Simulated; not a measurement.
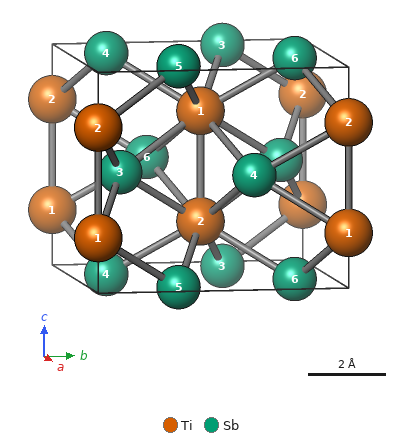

**Figure 1.** The structure (ball-and-stick view of the cell 2 times as large as that of the calculation, set on its symmetry axes, seen slightly off an axis; atoms are numbered from 1 in the order of the input).

# TiSb$_{2}$: single-point calculation

System: TiSb$_{2}$ (I4/mcm, 6 atoms in the cell).
Method: DFT PBE, scalar-relativistic, plane waves, PAW, no spin polarisation.

The structure derives from an entry of the Crystallography Open Database. Figures and captions count atoms from 1; the log counts them from 0 in places.

Input
```yaml
crystal:
  lattice:
    - [-3.33, 3.33, 2.909]
    - [3.33, -3.33, 2.909]
    - [3.33, 3.33, -2.909]
  atoms:
    - { symbol: Ti, position: [0.25, 0.25, 0.0] }
    - { symbol: Ti, position: [0.75, 0.75, 0.0] }
    - { symbol: Sb, position: [0.65156, 0.15156, 0.80312] }
    - { symbol: Sb, position: [0.15156, 0.34844, 0.5] }
    - { symbol: Sb, position: [0.34844, 0.84844, 0.19688] }
    - { symbol: Sb, position: [0.84844, 0.65156, 0.5] }
basis:
  ecutwfc: 420
  fft_grid_basis: typed
kpoints:
  mp_grid: { grid: [8, 8, 8] }
hamiltonian:
  xc: pbe
  pseudopotentials: { kind: paw }
scf:
  occupations: { method: gaussian, width: 0.05 }
  n_extra_bands: 6
output:
  forces: true
  stress: false
  eigenvalues: true
  bader: false
  write_density: false
  volumetric_format: npy
  band_densities:
    - { e_range: [-0.25, 0.25] }
    - { e_range: [-1.2, 0.0] }
    - { e_range: [0.0, 1.2] }
    - { e_range: [-6.16, -4.1] }
    - { e_range: [-4.1, -2.05] }
    - { e_range: [-12.8, -7.69] }
  dos:
    e_range: [-30, 8]
    de: 0.02
    method: { smearing: { sigma: 0.03, scheme: gaussian } }
    projected: { site_lists: { Sb: [Sb], Ti: [Ti] } }
checkpoint:
  read: start.run
  write: ck
  compress: false
  write_wavefunctions: false
  write_every: 100000
```

Machine: 2 threads of Arm Neoverse N1, 98 GiB of memory available, shared host.

Launched with:
```bash
dft run input.yaml --threads 2 --pin off --max-ram 4096MiB --backend cpu --events-out ev --progress --plain --runs-dir out
```

Log
```
scf.n_extra_bands = 6 over 42 filled bands (N_el = 84.0): the run solves 48 bands
Engine: dft, aarch64-unknown-linux-gnu
Pseudopotentials: kind: paw
Pseudopotential: Ti, paw, valence charge 12, recommended cutoff 420 eV (normal), Ti.paw
Pseudopotential: Sb, paw, valence charge 15, recommended cutoff 420 eV (normal), Sb.paw
Functional definition: PBE
  parameter kappa = 0.804
  parameter beta = 0.06672455060314922
  exchange = pbe_x(kappa = kappa, mu = beta*pi^2/3)
  correlation = pbe_c(beta = beta)
Crystal: 6 atoms, lattice volume = 129.030 Å³
Basis set: ecut = 420 eV, 2513 PW (Γ), exchange–correlation on 80×80×80 points (8 copies of the dense FFT grid, shifted against one another)
Bands: 48, of which v1, the nominal top of the filled ones, is band 42 counted from 1 (41 counted from 0)
Symmetry: 16 space group operations
Space group: I4/mcm (ITA 140), of the structure as read, at distance tolerance 5.1e-5 Å
k-points: 59 of 512
Non-local potential: Ti, projectors of the file, l = 0: 3, l = 1: 2, l = 2: 3, l = 3: 1
Non-local potential: Sb, projectors of the file, l = 0: 2, l = 1: 2, l = 2: 2, l = 3: 2
PAW form: soft (Blöchl's): semilocal exchange-correlation on the pseudo side does not see the compensation charge
PAW one-centre angular grid: Ti, 590 points (default); XC on 64 Gauss nodes
PAW one-centre angular grid: Sb, 590 points (default); XC on 64 Gauss nodes
Initial density: read from a saved state, or passed on in memory by an earlier SCF of this step, an earlier step, the calling program or the single point that the run made first
Stability of the state it starts from, as read at its close in the unpolarized treatment: not read negative (Ritz values of 1 − χ₀K, real part plus size of imaginary part, from 1.1 to 1.7, by its mixing steps under the symmetry group of the SCF that read it)
Initial wavefunctions: pseudopotential atomic-orbital guess
Functional: x = pbe(κ = 0.804, μ = 0.2195149727645171), c = pbe(β = 0.06672455060314922)
iter 1 solved again at ethr=3.65e-8 eV; its pass at ethr=3.10e-3 eV (dr2=3.06e-5 eV) is discarded
SCF iter   1: F=—  HF=-30939.620882 eV  |F-HF|=—  |Δ(HF+E_count)|=         —  Δρ=7.55e-6  dr2=8.34e-8  ethr=3.65e-8  ⟨swp⟩=4.0  Hψ=19153  notcnv=0
preconditioner: auto → Kerker (q_TF=auto, 2.540 Å⁻¹)  [metal: Δε(μ)=0.044 eV  Ē_g=5.853 eV  σ=0.050 eV  W_gap=0.45  n_scr=42 (ndim 8)  ℏωp=17.3 eV  f_vac=0.000  D(μ)=1.59/eV (n_scr^D=12)]
SCF iter   2: F=-30939.620882 eV  HF=-30939.620882 eV  |F-HF|=5.77e-9  |Δ(HF+E_count)|=   5.36e-9  Δρ=4.67e-6  dr2=3.61e-8  ethr=9.93e-11  ⟨swp⟩=7.1  Hψ=10246  notcnv=0
SCF 1 converged in 2 iterations: F = -30939.620882 eV  dr2 = 3.61e-8
  greatest PAW one-centre occupation: 0.999 electrons in one spin orbital (limit 2), on the Ti atom at site 1 (counted from 0), in its partial waves of l = 0
NSCF: frozen V_eff on 59 k-points
SCF converged after 2 iterations
Free energy (F): -30939.620882 eV
Harris-Foulkes:  -30939.620882 eV  (|F-HF|=5.77e-9)
Internal energy: -30939.618891 eV  (E = F + TS)
E sigma→0 (E₀):  -30939.619887 eV
Entropy (-TS):   -0.001991 eV (-0.332 meV/atom)
Fermi energy:    13.696561 eV
--- Per-component energies (eV) ---
  E_band       = -768.805208
  E_kinetic    = 1380.805705
  E_local      = -7029.623879  (includes V_loc(G=0)·N_el)
  E_nonlocal   = 1471.265470
  E_hartree    = 3186.830841
  E_xc         = -752.696131
  E_vxc        = -634.724882  (∫ρ·V_xc dr)
  E_paw        = -20402.915429  (= ΣΔE_a)
  E_vpaw       = -2330.182498  (= ΣTr[D̂ρ^β])
  E_aug_tail   = 0.000238  (compensation charges beyond the density's cutoff)
  E_ewald      = -8793.285707
  E_smearing   = -0.001991  (= −TS)
  E_closure    = -0.000000  (closes the sum)
  Σ components = -30939.620882   (vs F -30939.620882, Δ=0.00e0)
--- Forces (eV/Å), atoms counted from 1 ---
  atom   1  Ti     0.00000000     0.00000000     0.00000000
  atom   2  Ti     0.00000000     0.00000000    -0.00000000
  atom   3  Sb     0.11576716     0.11576716    -0.00000000
  atom   4  Sb    -0.11576716     0.11576716     0.00000000
  atom   5  Sb    -0.11576716    -0.11576716    -0.00000000
  atom   6  Sb     0.11576716    -0.11576716    -0.00000000
  max |Σ_I F_I| component: 2.78e-17 eV/Å
--- Band table (eV; the first three rows and the last of 59) ---
  k-point 0: bands = ["-43.3340", "-43.2929", "-19.7356", "-19.6618", "-19.6618", "-19.6192", "-19.6192", "-19.3741", "-15.4648", "-15.4588", "-15.4103", "-15.3653", "-15.3636", "-15.3636", "-15.3603", "-15.3603", "-15.3404", "-15.3151", "-15.3097", "-15.3097", "-15.3057", "-15.3057", "-15.3048", "-15.3015", "-15.2958", "-15.2770", "-15.2560", "-15.2560", "0.9293", "4.9145", "5.8770", "5.8770", "8.8962", "9.6377", "9.6377", "9.9955", "10.1231", "10.7207", "10.7207", "11.1864", "12.0734", "12.8148", "14.0600", "14.4861", "15.1354", "15.1354", "15.4216", "15.4216"]
  k-point 1: bands = ["-43.3340", "-43.2929", "-19.7358", "-19.6623", "-19.6616", "-19.6195", "-19.6190", "-19.3743", "-15.4657", "-15.4596", "-15.4128", "-15.3723", "-15.3627", "-15.3624", "-15.3607", "-15.3513", "-15.3386", "-15.3167", "-15.3106", "-15.3091", "-15.3081", "-15.3040", "-15.3020", "-15.3010", "-15.2952", "-15.2796", "-15.2562", "-15.2547", "1.0297", "4.8029", "5.5825", "5.8911", "9.0573", "9.2813", "9.6802", "9.7444", "10.5283", "10.9399", "11.1709", "11.2214", "11.9677", "12.7184", "14.2946", "14.6341", "14.9940", "15.2606", "15.3249", "15.4264"]
  k-point 2: bands = ["-43.3340", "-43.2929", "-19.7364", "-19.6635", "-19.6611", "-19.6203", "-19.6186", "-19.3746", "-15.4682", "-15.4605", "-15.4188", "-15.3775", "-15.3615", "-15.3609", "-15.3609", "-15.3419", "-15.3340", "-15.3201", "-15.3130", "-15.3098", "-15.3073", "-15.3022", "-15.2988", "-15.2973", "-15.2940", "-15.2852", "-15.2567", "-15.2528", "1.3210", "4.4680", "4.9576", "5.9253", "9.1615", "9.3158", "9.7976", "9.8672", "10.1600", "11.1380", "11.7076", "11.8970", "11.9861", "12.5138", "14.3729", "14.7242", "15.1014", "15.3862", "15.5085", "15.5124"]
  k-point 58: bands = ["-43.3338", "-43.2929", "-19.7387", "-19.6638", "-19.6638", "-19.6205", "-19.6205", "-19.3761", "-15.4747", "-15.4684", "-15.4336", "-15.4079", "-15.3528", "-15.3528", "-15.3380", "-15.3380", "-15.3215", "-15.3215", "-15.3202", "-15.3065", "-15.3050", "-15.3050", "-15.2887", "-15.2879", "-15.2879", "-15.2833", "-15.2594", "-15.2594", "3.1917", "4.0336", "4.0336", "4.0699", "7.5522", "7.9320", "10.4638", "10.4638", "11.2049", "11.7184", "12.8684", "13.1680", "13.2543", "14.2301", "14.2301", "14.3095", "14.4452", "15.5991", "15.5991", "15.9543"]
--- Band densities, each state counted as filled ---
  window                                       electrons  max residual (eV)  cut levels
  e_range: [-0.25, 0.25]                        0.937500             3.8e-5           0
  e_range: [-1.2, 0]                            4.703125             2.3e-6           0
  e_range: [0, 1.2]                             5.343750             1.8e-6           0
  e_range: [-6.16, -4.1]                        4.292969             2.3e-6           0
  e_range: [-4.1, -2.05]                        7.539062             2.3e-6           0
  e_range: [-12.8, -7.69]                       8.000000             2.1e-6           0
```

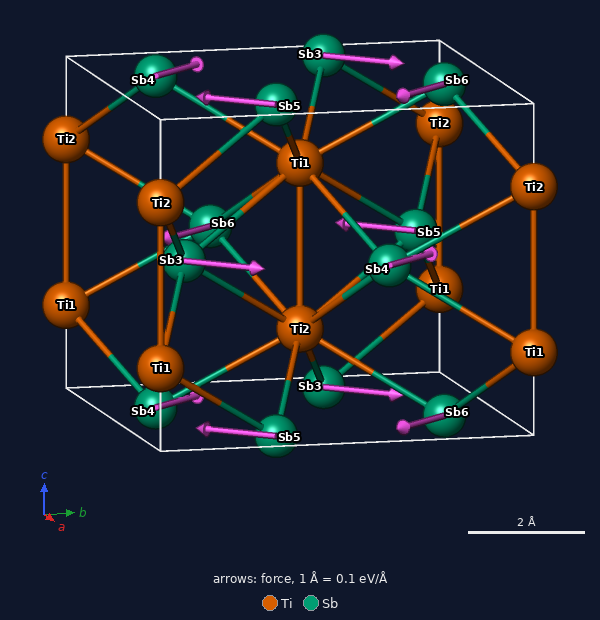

**Figure 2.** Forces on the atoms as pink arrows (ball-and-stick view of the cell 2 times as large as that of the calculation, set on its symmetry axes, seen slightly off an axis; atoms are numbered from 1 in the order of the input). The largest act on all 4 Sb atoms (0.16 eV/Å). The geometry is not a stationary point of this energy.

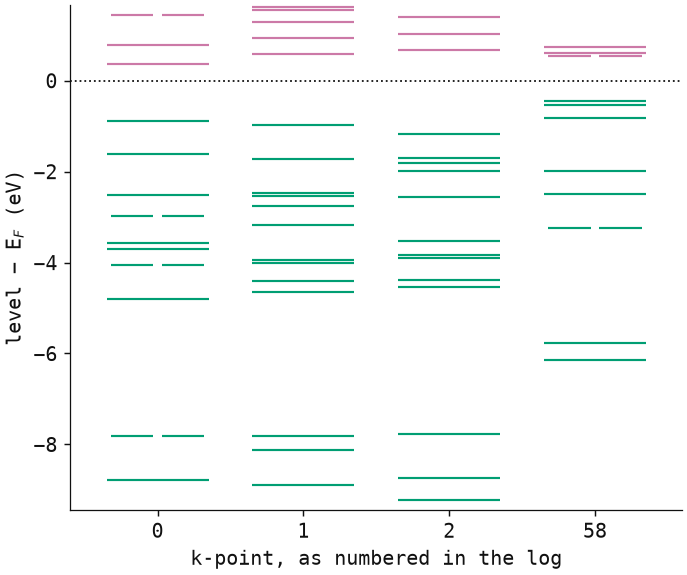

**Figure 3.** Kohn–Sham levels near the Fermi level (dotted) at the few k-points that the log prints; levels within 0.02 eV of each other stand side by side. The system is metallic on the full mesh.

Key numbers

```json
{"quantity": "outcome", "value": "converged"}
{"quantity": "space group (tolerance 0.01 Å)", "value": "I4/mcm (140)"}
{"quantity": "electrons treated", "value": "84"}
{"quantity": "free energy", "value": "−30939.6209 eV"}
{"quantity": "Fermi energy", "value": "13.697 eV"}
{"quantity": "gap on the k-point mesh", "value": "none (metallic)"}
{"quantity": "largest force (length of the vector)", "value": "0.164 eV/Å"}
{"quantity": "wall time", "value": "30 s (CPU time 59 s)"}
{"quantity": "peak memory", "value": "0.6 GiB"}
```
